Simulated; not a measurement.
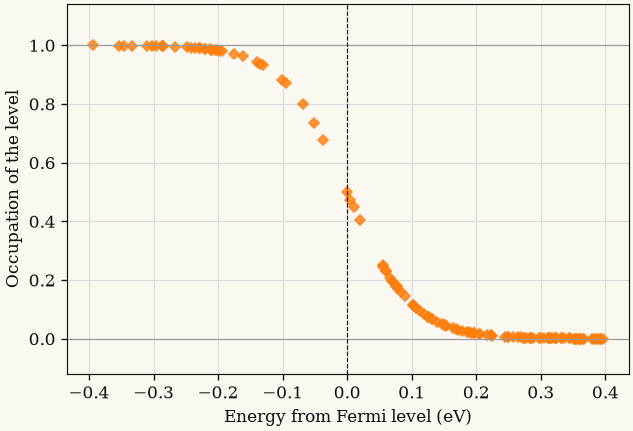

Occupations of the one-electron levels of the k mesh against their energy, from a run on Ca, space group P6_3/mmc, 2 atoms in the cell, with the program.

Q: Name the smearing function and its width.

A: Fermi-Dirac smearing with a width of 0.05 eV. The occupations stay between 0 and 1 and have long exponential tails; the slope at the Fermi level is 1/(4 × width).

Timing: the run behind this (2 atoms in its input) took 33 s of wall time on one thread of Arm Neoverse V2. The host was shared, and the program was a development build.
